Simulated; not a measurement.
# Formation energy of V_Zn in ZnSe

A Zn vacancy (V_Zn) in ZnSe (F4̄3m), in a supercell of 54 atoms, by PBEsol, at geometries from r²SCAN. Formation energies are given under Zn-rich conditions. Each straight piece belongs to one charge state, whose charge is the slope; dots mark the transition levels.

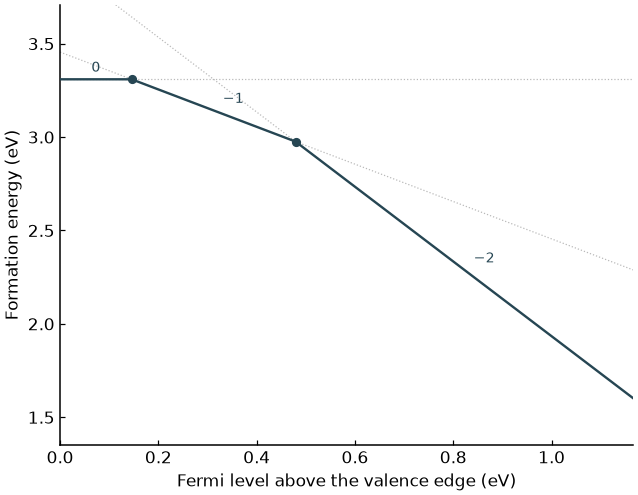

From the valence edge to the conduction edge the lowest charge state goes 0 → −1 → −2. The transition levels are ε(0/−1) = 0.15 eV and ε(−1/−2) = 0.48 eV, counted from the valence edge. ε(0/−1) lies so close to a band edge that a cell of 54 atoms can't tell it from a shallow level.

Charge states from +1 to −2 were run. In charge state +1 carriers would sit in a band of the host, so it is left out. Charged states carry corrections for the periodic images and the potential's zero, of up to 1.04 eV. The gap of 1.17 eV is that of PBEsol, which is as a rule too small; with a hybrid functional levels can move by several tenths of an eV too. Each limit is set by that element alone; where another compound of these elements is stable, the true range is narrower.

Unless a measurement is named, the values are calculated.

Measured cost of this study's runs, whether or not they are used above, on shared hosts:

| run | level | formula | atoms | charge | k-mesh | cutoff | hardware | runs | wall time |
| --- | --- | --- | --- | --- | --- | --- | --- | --- | --- |
| SCF | PBEsol | Zn26Se27 | 53 | -2 | 2×2×2 | 420 eV | 1 × NVIDIA H100 80GB HBM3 with 6 threads of AMD EPYC 7R13 (Zen 3) | 1 | 4 s |
| SCF | PBEsol, spin-polarised | Zn26Se27 | 53 | -1 | 2×2×2 | 420 eV | 1 × NVIDIA H100 80GB HBM3 with 6 threads of AMD EPYC 7R13 (Zen 3) | 1 | 7.5 s |
| SCF | PBEsol | Zn26Se27 | 53 | 0 | 2×2×2 | 420 eV | 1 × NVIDIA H100 80GB HBM3 with 6 threads of AMD EPYC 7R13 (Zen 3) | 1 | 6.6 s |
| SCF | PBEsol, spin-polarised | Zn26Se27 | 53 | 0 | 2×2×2 | 420 eV | 1 × NVIDIA H100 80GB HBM3 with 6 threads of AMD EPYC 7R13 (Zen 3) | 1 | 8.1 s |
| SCF | PBEsol, spin-polarised | Zn26Se27 | 53 | +1 | 2×2×2 | 420 eV | 1 × NVIDIA H100 80GB HBM3 with 6 threads of AMD EPYC 7R13 (Zen 3) | 2 | 7.7 to 7.8 s each |
| SCF and bands | PBEsol | ZnSe | 2 | 0 | 6×6×6 | 420 eV | 6 threads of AMD EPYC 7R13 (Zen 3) | 1 | 1.5 s |
| place-levels (post-processing) | PBEsol | Zn26Se27 | 53 | 0 | – | – | 6 threads of AMD EPYC 7R13 (Zen 3) | 1 | 0.35 s |

Each time is that of one step. Some steps read the files of earlier runs, which need not all be listed here.
